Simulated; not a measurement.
SnTe: elastic-constant calculation

System: SnTe (Fm-3m, 2 atoms in the cell).
Method: DFT, LDA, PAW with the program's default frozen-core files, scalar-relativistic; elastic constants from stresses of strained cells, no spin polarisation.

The structure derives from an entry of the Crystallography Open Database. It belongs to a series of runs on one base structure; here: under 1 GPa.

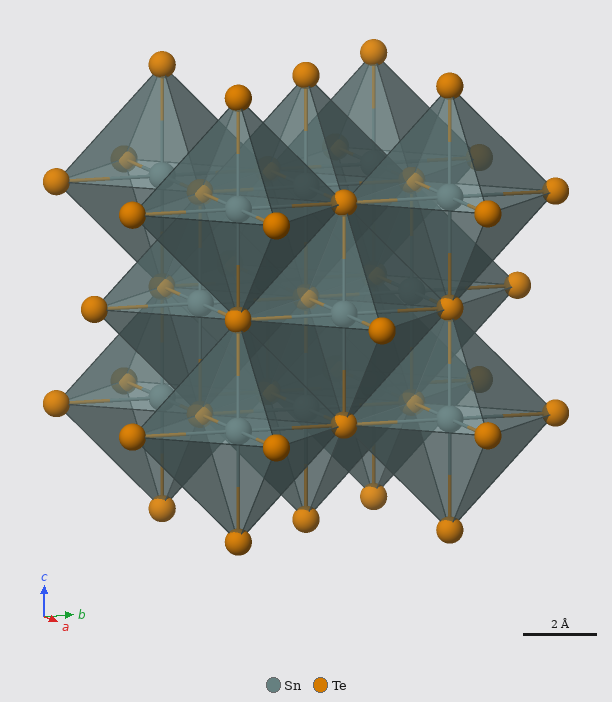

**Figure 1.** The input geometry (polyhedral view of the cell 4 times as large as that of the calculation, set on its symmetry axes, seen slightly off an axis; polyhedra are completed across the faces of the cell). An atom can appear more than once, as a periodic image.

Input
```yaml
crystal:
  lattice:
    - [0.0, 3.09854031937, 3.09854031937]
    - [3.09854031937, 0.0, 3.09854031937]
    - [3.09854031937, 3.09854031937, 0.0]
  atoms:
    - { symbol: Sn, position: [0.0, 0.0, 0.0] }
    - { symbol: Te, position: [0.5, 0.5, 0.5] }
kpoints:
  mp_grid: { grid: [14, 14, 14] }
scf:
  occupations: { method: fixed }
hamiltonian:
  xc: lda
  pseudopotentials: { kind: paw }
elastic:
  mode: relaxed_ion
  stencil: two_point
  amplitude: 0.005
```

Machine: 1 thread of Arm Neoverse V1, 24 GiB of memory available, shared host.

Launched with:
```bash
dft run input.yaml --threads 1 --pin off --max-ram 3072MiB --backend cpu --events-out ev --progress --plain --runs-dir out
```

Log
```
Engine: dft, aarch64-unknown-linux-gnu
Pseudopotentials: kind: paw
Pseudopotential: Sn, paw, valence charge 14, recommended cutoff 420 eV (normal), Sn.paw
Pseudopotential: Te, paw, valence charge 16, recommended cutoff 420 eV (normal), Te.paw
Functional definition: SPW92
  exchange = slater_x
  correlation = pw_c
Crystal: 2 atoms, lattice volume = 59.498 Å³
Basis set: ecut = 420 eV, 1211 PW (Γ)
Bands: 19, of which v1, the nominal top of the filled ones, is band 15 counted from 1 (14 counted from 0)
Symmetry: 48 space group operations
Space group: Fm-3m (ITA 225), of the structure as read, at distance tolerance 3.9e-5 Å
k-points: 104 of 2744
Non-local potential: Sn, projectors of the file, l = 0: 2, l = 1: 2, l = 2: 2, l = 3: 2
Non-local potential: Te, projectors of the file, l = 0: 2, l = 1: 2, l = 2: 2, l = 3: 2
PAW form: soft (Blöchl's): semilocal exchange-correlation on the pseudo side does not see the compensation charge
PAW frozen core: Sn, regenerated for the run's functional, and the local potential with it (the file was generated under x = pbe(κ = 0.804, μ = 0.2195149727645171), c = pbe(β = 0.06672455060314922))
PAW frozen core: Te, regenerated for the run's functional, and the local potential with it (the file was generated under x = pbe(κ = 0.804, μ = 0.2195149727645171), c = pbe(β = 0.06672455060314922))
PAW one-centre angular grid: Sn, 590 points (default); XC on 64 Gauss nodes
PAW one-centre angular grid: Te, 590 points (default); XC on 64 Gauss nodes
Initial density: superposition of atomic densities (neutral atoms: chi_scale 0, normalization atom), corrected by the library's trained network
Initial wavefunctions: pseudopotential atomic-orbital guess
Functional: x = slater, c = lda
SCF iter   1: F=—  HF=-12707.279234 eV  |F-HF|=—  |Δ(HF+E_count)|=         —  Δρ=5.54e-3  dr2=7.64e-3  ethr=1.77e-3  ⟨swp⟩=4.9  Hψ=8412  notcnv=0  defer=183
preconditioner: auto → none  [insulator: Δε(μ)=0.253 eV  Ē_g=8.900 eV  n_scr=14 (ndim 8)  ℏωp=15.2 eV  f_vac=0.005  ε∞_Penn≈3.9]
SCF iter   2: F=—  HF=-12707.274056 eV  |F-HF|=—  |Δ(HF+E_count)|=   5.18e-3  Δρ=2.22e-3  dr2=1.21e-3  ethr=2.55e-5  ⟨swp⟩=2.0  Hψ=4063  notcnv=0  defer=201
SCF iter   3: F=—  HF=-12707.273687 eV  |F-HF|=—  |Δ(HF+E_count)|=   3.70e-4  Δρ=4.84e-4  dr2=2.70e-4  ethr=4.05e-6  ⟨swp⟩=2.0  Hψ=3756  notcnv=0  defer=203
SCF iter   4: F=—  HF=-12707.273579 eV  |F-HF|=—  |Δ(HF+E_count)|=   1.08e-4  Δρ=1.08e-4  dr2=6.89e-6  ethr=8.99e-7  ⟨swp⟩=2.0  Hψ=3742  notcnv=0  defer=202
SCF iter   5: F=—  HF=-12707.273576 eV  |F-HF|=—  |Δ(HF+E_count)|=   2.74e-6  Δρ=4.11e-5  dr2=5.26e-7  ethr=2.30e-8  ⟨swp⟩=2.0  Hψ=3536  notcnv=0  defer=20
SCF iter   6: F=—  HF=-12707.273577 eV  |F-HF|=—  |Δ(HF+E_count)|=   5.70e-7  Δρ=6.89e-6  dr2=2.55e-8  ethr=1.75e-9  ⟨swp⟩=2.0  Hψ=3442  notcnv=0  defer=1
SCF iter   7: F=—  HF=-12707.273577 eV  |F-HF|=—  |Δ(HF+E_count)|=  3.98e-10  Δρ=1.16e-6  dr2=5.72e-10  ethr=8.51e-11  ⟨swp⟩=2.0  Hψ=3144  notcnv=0  defer=1
SCF iter   8: F=—  HF=-12707.273577 eV  |F-HF|=—  |Δ(HF+E_count)|=  2.22e-10  Δρ=8.08e-8  dr2=2.12e-12  ethr=1.91e-12  ⟨swp⟩=2.0  Hψ=3536  notcnv=0  defer=1
SCF iter   9: F=—  HF=-12707.273577 eV  |F-HF|=—  |Δ(HF+E_count)|=  5.46e-12  Δρ=2.71e-8  dr2=3.06e-13  ethr=1.00e-12  ⟨swp⟩=7.3  Hψ=9900  notcnv=0
SCF iter  10: F=-12707.273577 eV  HF=-12707.273577 eV  |F-HF|=0.00e0  |Δ(HF+E_count)|=  3.64e-12  Δρ=1.72e-9  dr2=1.54e-15  ethr=1.00e-12  ⟨swp⟩=4.7  Hψ=7020  notcnv=0
SCF 1 converged in 10 iterations: F = -12707.273577 eV  dr2 = 1.54e-15
  greatest PAW one-centre occupation: 0.999 electrons in one spin orbital (limit 2), on the Te atom at site 1 (counted from 0), in its partial waves of l = 2
Crystal: 2 atoms, lattice volume = 59.200 Å³
Basis set: ecut = 420 eV, 1163 PW (Γ)
Symmetry: 16 space group operations
k-points: 244 of 2744
Initial density: handed on by an earlier stage of this run
Initial wavefunctions: those handed on with the density
iter 1 solved again at ethr=1.81e-7 eV; its pass at ethr=3.10e-3 eV (dr2=5.44e-5 eV) is discarded
SCF iter   1: F=—  HF=-12707.271023 eV  |F-HF|=—  |Δ(HF+E_count)|=         —  Δρ=2.39e-4  dr2=5.31e-5  ethr=1.81e-7  ⟨swp⟩=3.0  Hψ=27019  notcnv=0  defer=481
preconditioner: auto → none  [insulator: Δε(μ)=0.249 eV  Ē_g=8.920 eV  n_scr=14 (ndim 8)  ℏωp=15.3 eV  f_vac=0.003  ε∞_Penn≈3.9]
SCF iter   2: F=—  HF=-12707.271006 eV  |F-HF|=—  |Δ(HF+E_count)|=   1.75e-5  Δρ=8.77e-5  dr2=5.90e-6  ethr=1.77e-7  ⟨swp⟩=2.0  Hψ=5655  notcnv=0  defer=247
SCF iter   3: F=—  HF=-12707.271005 eV  |F-HF|=—  |Δ(HF+E_count)|=   9.45e-7  Δρ=3.16e-5  dr2=9.34e-7  ethr=1.97e-8  ⟨swp⟩=2.7  Hψ=7540  notcnv=0  defer=23
SCF iter   4: F=—  HF=-12707.271005 eV  |F-HF|=—  |Δ(HF+E_count)|=   4.21e-7  Δρ=7.50e-6  dr2=2.57e-8  ethr=3.11e-9  ⟨swp⟩=2.1  Hψ=5844  notcnv=0  defer=4
SCF iter   5: F=—  HF=-12707.271005 eV  |F-HF|=—  |Δ(HF+E_count)|=   3.29e-9  Δρ=7.31e-7  dr2=2.50e-10  ethr=8.56e-11  ⟨swp⟩=2.0  Hψ=6813  notcnv=0  defer=4
SCF iter   6: F=—  HF=-12707.271005 eV  |F-HF|=—  |Δ(HF+E_count)|=  8.37e-11  Δρ=2.22e-7  dr2=1.24e-11  ethr=8.33e-13 (applied; sched 1.00e-12)  ⟨swp⟩=2.0  Hψ=8296  notcnv=0  defer=4
SCF iter   7: F=—  HF=-12707.271005 eV  |F-HF|=—  |Δ(HF+E_count)|=    0.00e0  Δρ=2.80e-8  dr2=2.80e-13  ethr=4.13e-14 (applied; sched 1.00e-12)  ⟨swp⟩=2.0  Hψ=7055  notcnv=0  defer=4
SCF iter   8: F=-12707.271005 eV  HF=-12707.271005 eV  |F-HF|=0.00e0  |Δ(HF+E_count)|=  3.64e-12  Δρ=6.50e-9  dr2=1.55e-14  ethr=1.00e-12  ⟨swp⟩=4.9  Hψ=16338  notcnv=0
SCF 2 converged in 8 iterations: F = -12707.271005 eV  dr2 = 1.55e-14
Crystal: 2 atoms, lattice volume = 59.795 Å³
Basis set: ecut = 420 eV, 1219 PW (Γ)
iter 1 solved again at ethr=4.43e-10 eV; its pass at ethr=3.10e-3 eV (dr2=1.33e-7 eV) is discarded
SCF iter   1: F=—  HF=-12707.274671 eV  |F-HF|=—  |Δ(HF+E_count)|=         —  Δρ=9.80e-5  dr2=1.34e-7  ethr=4.43e-10  ⟨swp⟩=2.5  Hψ=23178  notcnv=0  defer=250
preconditioner: auto → none  [insulator: Δε(μ)=0.241 eV  Ē_g=8.871 eV  n_scr=14 (ndim 8)  ℏωp=15.2 eV  f_vac=0.004  ε∞_Penn≈3.9]
SCF iter   2: F=—  HF=-12707.274675 eV  |F-HF|=—  |Δ(HF+E_count)|=   4.44e-6  Δρ=4.90e-5  dr2=3.21e-8  ethr=4.43e-10  ⟨swp⟩=1.0  Hψ=4636  notcnv=0  defer=250
SCF iter   3: F=—  HF=-12707.274677 eV  |F-HF|=—  |Δ(HF+E_count)|=   1.48e-6  Δρ=1.37e-6  dr2=1.05e-9  ethr=1.07e-10  ⟨swp⟩=1.0  Hψ=4636  notcnv=0  defer=250
SCF iter   4: F=—  HF=-12707.274677 eV  |F-HF|=—  |Δ(HF+E_count)|=  3.58e-10  Δρ=3.88e-7  dr2=4.07e-11  ethr=3.50e-12  ⟨swp⟩=3.0  Hψ=8323  notcnv=0  defer=250
SCF iter   5: F=-12707.274677 eV  HF=-12707.274677 eV  |F-HF|=0.00e0  |Δ(HF+E_count)|=  4.73e-11  Δρ=4.49e-8  dr2=9.76e-14  ethr=1.00e-12  ⟨swp⟩=4.8  Hψ=22577  notcnv=0
SCF 3 converged in 5 iterations: F = -12707.274677 eV  dr2 = 9.76e-14
Basis set: ecut = 420 eV, 1199 PW (Γ)
Symmetry: 8 space group operations
k-points: 428 of 2744
iter 1 solved again at ethr=1.44e-8 eV; its pass at ethr=3.10e-3 eV (dr2=4.32e-6 eV) is discarded
SCF iter   1: F=—  HF=-12707.273489 eV  |F-HF|=—  |Δ(HF+E_count)|=         —  Δρ=5.20e-5  dr2=2.35e-6  ethr=1.44e-8  ⟨swp⟩=3.0  Hψ=46982  notcnv=0  defer=843
preconditioner: auto → none  [insulator: Δε(μ)=0.224 eV  Ē_g=8.895 eV  n_scr=14 (ndim 8)  ℏωp=15.2 eV  f_vac=0.004  ε∞_Penn≈3.9]
SCF iter   2: F=—  HF=-12707.273488 eV  |F-HF|=—  |Δ(HF+E_count)|=   6.83e-7  Δρ=2.30e-5  dr2=2.79e-7  ethr=7.84e-9  ⟨swp⟩=1.9  Hψ=9615  notcnv=0  defer=341
SCF iter   3: F=—  HF=-12707.273488 eV  |F-HF|=—  |Δ(HF+E_count)|=   4.78e-8  Δρ=5.37e-6  dr2=1.04e-8  ethr=9.30e-10  ⟨swp⟩=2.0  Hψ=10219  notcnv=0  defer=342
SCF iter   4: F=—  HF=-12707.273488 eV  |F-HF|=—  |Δ(HF+E_count)|=   5.27e-9  Δρ=5.93e-7  dr2=5.31e-10  ethr=3.47e-11  ⟨swp⟩=2.2  Hψ=10620  notcnv=0  defer=342
SCF iter   5: F=—  HF=-12707.273488 eV  |F-HF|=—  |Δ(HF+E_count)|=  1.86e-10  Δρ=1.41e-7  dr2=9.74e-12  ethr=1.77e-12  ⟨swp⟩=2.7  Hψ=14355  notcnv=0  defer=342
SCF iter   6: F=—  HF=-12707.273488 eV  |F-HF|=—  |Δ(HF+E_count)|=    0.00e0  Δρ=3.07e-8  dr2=4.60e-13  ethr=3.25e-14 (applied; sched 1.00e-12)  ⟨swp⟩=2.0  Hψ=10454  notcnv=0  defer=342
SCF iter   7: F=-12707.273488 eV  HF=-12707.273488 eV  |F-HF|=0.00e0  |Δ(HF+E_count)|=  1.82e-12  Δρ=4.59e-9  dr2=1.02e-14  ethr=1.00e-12  ⟨swp⟩=5.1  Hψ=28926  notcnv=0
SCF 4 converged in 7 iterations: F = -12707.273488 eV  dr2 = 1.02e-14
iter 1 solved again at ethr=6.75e-11 eV; its pass at ethr=3.10e-3 eV (dr2=2.02e-8 eV) is discarded
SCF iter   1: F=—  HF=-12707.273487 eV  |F-HF|=—  |Δ(HF+E_count)|=         —  Δρ=3.98e-5  dr2=2.03e-8  ethr=6.75e-11  ⟨swp⟩=3.0  Hψ=42419  notcnv=0  defer=431
SCF iter   2: F=—  HF=-12707.273488 eV  |F-HF|=—  |Δ(HF+E_count)|=   7.30e-7  Δρ=1.99e-5  dr2=4.98e-9  ethr=6.75e-11  ⟨swp⟩=1.0  Hψ=8132  notcnv=0  defer=431
SCF iter   3: F=—  HF=-12707.273488 eV  |F-HF|=—  |Δ(HF+E_count)|=   2.43e-7  Δρ=5.85e-7  dr2=3.25e-10  ethr=1.66e-11  ⟨swp⟩=1.0  Hψ=8132  notcnv=0  defer=431
SCF iter   4: F=—  HF=-12707.273488 eV  |F-HF|=—  |Δ(HF+E_count)|=  3.82e-11  Δρ=5.07e-8  dr2=9.88e-13  ethr=1.08e-12  ⟨swp⟩=2.9  Hψ=14004  notcnv=0  defer=431
SCF iter   5: F=-12707.273488 eV  HF=-12707.273488 eV  |F-HF|=1.82e-12  |Δ(HF+E_count)|=  1.82e-12  Δρ=7.33e-9  dr2=1.29e-14  ethr=1.00e-12  ⟨swp⟩=5.6  Hψ=29974  notcnv=0
SCF 5 converged in 5 iterations: F = -12707.273488 eV  dr2 = 1.29e-14
SCF converged after 10 iterations
Free energy (F): -12707.273577 eV
Harris-Foulkes:  -12707.273577 eV  (|F-HF|=0.00e0)
Internal energy: -12707.273577 eV  (E = F + TS)
E sigma→0 (E₀):  -12707.273577 eV
Fermi energy:    10.043824 eV
--- Per-component energies (eV) ---
  E_band       = -341.330456
  E_kinetic    = 369.866594
  E_local      = -2087.715238  (includes V_loc(G=0)·N_el)
  E_nonlocal   = -333.030738
  E_hartree    = 1323.843770
  E_xc         = -504.481106
  E_vxc        = -205.247135  (∫ρ·V_xc dr)
  E_paw        = -8501.981476  (= ΣΔE_a)
  E_vpaw       = -732.891307  (= ΣTr[D̂ρ^β])
  E_aug_tail   = -0.000170  (compensation charges beyond the density's cutoff)
  E_ewald      = -2974.878772
  E_core_change = 1.103559  (= ΣΔE_core)
  E_smearing   = -0.000000  (= −TS)
  E_closure    = -0.000000  (closes the sum)
  Σ components = -12707.273577   (vs F -12707.273577, Δ=0.00e0)
--- Forces (eV/Å), atoms counted from 1 ---
  atom   1  Sn    -0.00000000     0.00000000     0.00000000
  atom   2  Te     0.00000000    -0.00000000     0.00000000
  max |Σ_I F_I| component: 2.55e-29 eV/Å
--- Stress (GPa, compression-positive) ---
        0.980764      -0.000000      -0.000000
        0.000000       0.980764      -0.000000
       -0.000000      -0.000000       0.980764
  P = ⅓ Tr σ = 0.9808 GPa (9.808 kbar)
--- Band table (eV; the first three rows and the last of 104) ---
  k-point 0: bands = ["-26.9595", "-26.9595", "-26.9528", "-26.9528", "-26.9528", "-11.6759", "-11.6759", "-11.6649", "-11.6649", "-11.6649", "-3.0975", "5.4846", "7.8746", "7.8746", "7.8746", "13.5255", "13.5255", "13.5255", "14.8772"]
  k-point 1: bands = ["-26.9595", "-26.9595", "-26.9528", "-26.9527", "-26.9527", "-11.6762", "-11.6762", "-11.6648", "-11.6646", "-11.6646", "-3.0511", "5.1756", "7.8822", "7.8822", "8.1066", "13.2527", "13.2527", "13.2665", "14.8100"]
  k-point 2: bands = ["-26.9594", "-26.9594", "-26.9527", "-26.9526", "-26.9526", "-11.6772", "-11.6772", "-11.6646", "-11.6635", "-11.6635", "-2.9140", "4.4869", "7.9072", "7.9072", "8.5649", "12.6536", "12.6536", "12.6975", "14.7860"]
  k-point 103: bands = ["-26.9597", "-26.9589", "-26.9524", "-26.9519", "-26.9511", "-11.6938", "-11.6767", "-11.6629", "-11.6588", "-11.6512", "-1.2562", "2.5424", "4.8076", "5.2176", "8.9876", "11.2972", "14.2056", "15.2983", "16.0402"]
--- Elastic constants: 2 strain directions × 2 members + reference (group order 48) ---
  dense FFT box of the reference and of every strained cell: 30×30×30
  strains applied: 11, 23; error gains: componentwise 1.00 (the most a stress slope's error grows in a printed constant), spectral 1.73 (1 for all six strains in a standard setting)
  C = ∂σ_k/∂η_j (tension-positive GPa; Voigt order 11 22 33 23 13 12):
       158.381      3.202      3.202      0.000     -0.000      0.000
         3.202    158.381      3.202      0.000      0.000     -0.000
         3.202      3.202    158.381     -0.000      0.000      0.000
         0.000     -0.000     -0.000     18.438     -0.000      0.000
        -0.000     -0.000      0.000      0.000     18.438     -0.000
        -0.000      0.000      0.000     -0.000     -0.000     18.438
  reference stress σ⁰ (GPa):     -0.981     -0.981     -0.981      0.000      0.000      0.000
  C* (energy form; C + prestress term) asymmetry max|C*_kj − C*_jk| = 1.776e-15 GPa — a small one proves nothing (zero by symmetry where the batch's group is 432, −43m or m−3m); a large one is finite-difference/SCF noise where every solve meets its electron count
  moduli (Voigt/Reuss/Hill, GPa): K = 54.93/54.93/54.93   G = 42.10/26.53/34.31   E = 85.20   ν = 0.241
  mechanically stable: yes (min eigenvalue of sym C = 18.44 GPa)
  strain η (Voigt 11):  stress-route row diagonal C_11 = 158.38 GPa, energy-path curvature d²(F+E_count+ΔE)/dδ²/Ω₀ = 158.34 GPa
         δ    σ_11 (GPa)             F (eV)   n_scf  n_hpsi   n_pw
    -5.000e-3      -1.7965      -12707.2710046       8   89436   1183   relax 0 steps, max|allowed force component| 2.42e-30 eV/Å
     5.000e-3      -0.2127      -12707.2746767       5   68226   1219   relax 0 steps, max|allowed force component| 5.37e-29 eV/Å
  strain η (Voigt 23):  stress-route row diagonal C_44 = 18.44 GPa, energy-path curvature d²(F+E_count+ΔE)/dδ²/Ω₀ = 18.93 GPa
         δ    σ_23 (GPa)             F (eV)   n_scf  n_hpsi   n_pw
    -5.000e-3      -0.0922      -12707.2734882       7  139727   1199   relax 0 steps, max|allowed force component| 4.83e-30 eV/Å
     5.000e-3       0.0922      -12707.2734882       5  111215   1199   relax 0 steps, max|allowed force component| 5.72e-30 eV/Å
```

File elastic.tsv
```
# convention: tension-positive GPa; Voigt order 11 22 33 23 13 12; engineering shear strains; stresses and constants hold the Pulay correction, whose part of sigma0, of c and of each member's stress the lines and columns named pulay_correction_..._gpa give (of
# sigma0_gpa = -9.8076414837e-1 -9.8076414837e-1 -9.8076414837e-1 3.7057778929e-16 1.8528889464e-16 2.3161111831e-17
# pulay_correction_sigma0_gpa = -3.4640831407e-2 -3.4640831407e-2 -3.4640831407e-2 -2.8272841590e-21 -1.4136420795e-21 -1.4136420795e-21
# c_energy_asymmetry_gpa = 1.7763568394e-15
# group_order = 48
# error_gain_componentwise = 1.0000000000e0	error_gain_spectral = 1.7320508076e0
# k_voigt_gpa = 5.4928662236e1	k_reuss_gpa = 5.4928662236e1	k_hill_gpa = 5.4928662236e1
# g_voigt_gpa = 4.2098761091e1	g_reuss_gpa = 2.6527760766e1	g_hill_gpa = 3.4313260928e1
# youngs_gpa = 8.5198883869e1	poisson = 2.4148625872e-1
# min_eigenvalue_gpa = 1.8438264907e1	stable = true
# k	c_k1_gpa	c_k2_gpa	c_k3_gpa	c_k4_gpa	c_k5_gpa	c_k6_gpa	c_energy_k1_gpa	c_energy_k2_gpa	c_energy_k3_gpa	c_energy_k4_gpa	c_energy_k5_gpa	c_energy_k6_gpa	pulay_correction_c_k1_gpa	pulay_correction_c_k2_gpa	pulay_correction_c_k3_gpa	pulay_correction_c_k4_gpa	pu
```

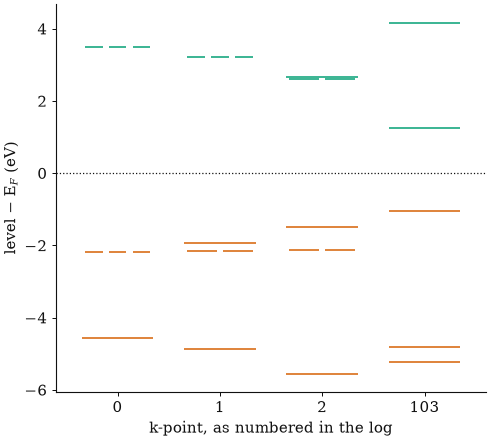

**Figure 2.** Kohn–Sham levels near the Fermi level (dotted) at the few k-points that the log prints; levels within 0.02 eV of each other stand side by side. Among these points the highest filled and lowest empty levels are 2.31 eV apart; the gap on the full mesh, 0.25 eV, has an edge at a point that isn't printed.

Results in brief

| quantity | value |
| --- | --- |
| outcome | converged |
| space group (tolerance 0.01 Å) | Fm-3m (225) |
| electrons treated | 30 |
| free energy | −12707.2736 eV |
| Fermi energy | 10.044 eV |
| gap on the k-point mesh | 0.25 eV |
| pressure | 0.98 GPa |
| largest force (length of the vector) | under 0.001 eV/Å |
| wall time | 75 s |
| peak memory | 0.66 GiB |
